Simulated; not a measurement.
# Bands of RbNO₃ along high-symmetry lines, by element

RbNO₃ in the trigonal space group R3m, with a = 5.639 Å and c = 10.381 Å. Calculated with the LDA functional (a plane-wave cutoff of 420 eV and 6 × 6 × 6 k-points). The size of the dots shows how much of each state lies on each element, as shares of the weight projected on atoms.

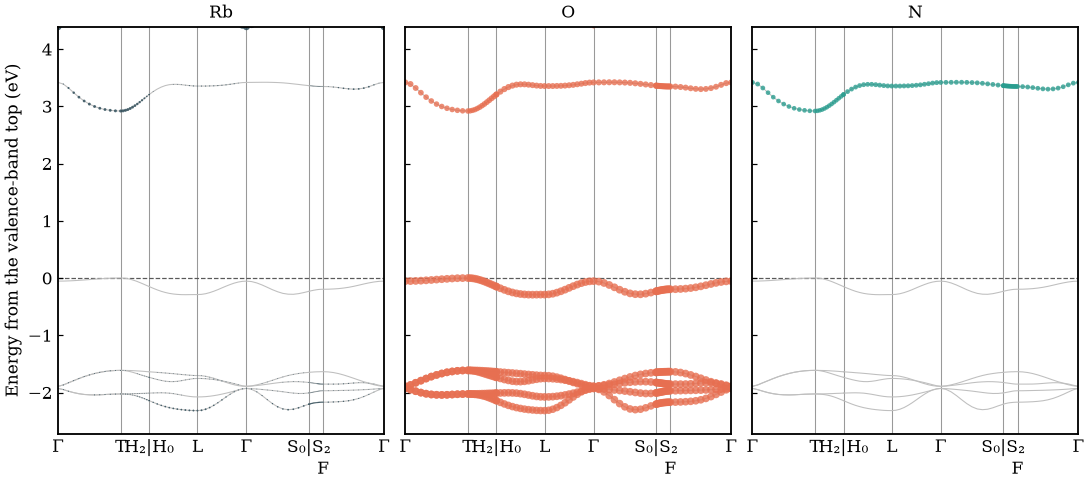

At the valence-band top, at T, nearly all of the weight lies on O. At the conduction-band bottom, at T, 49 % of the weight lies on O, 35 % on N and 15 % on Rb. Both band edges lie at T on this path. The gap is 2.92 eV and direct on this path, to within 0.01 eV. Gaps from LDA tend to fall short of measured ones, often by a third or more. The run says nothing on whether this crystal structure is the stable one.

Cost of the run (SCF, bands and DOS, LDA, RbNO3, 5 atoms, k-mesh 6×6×6, cutoff 420 eV, dense mesh 10×10×10): 28 s of wall time on 2 threads of Arm Neoverse V1, shared host.
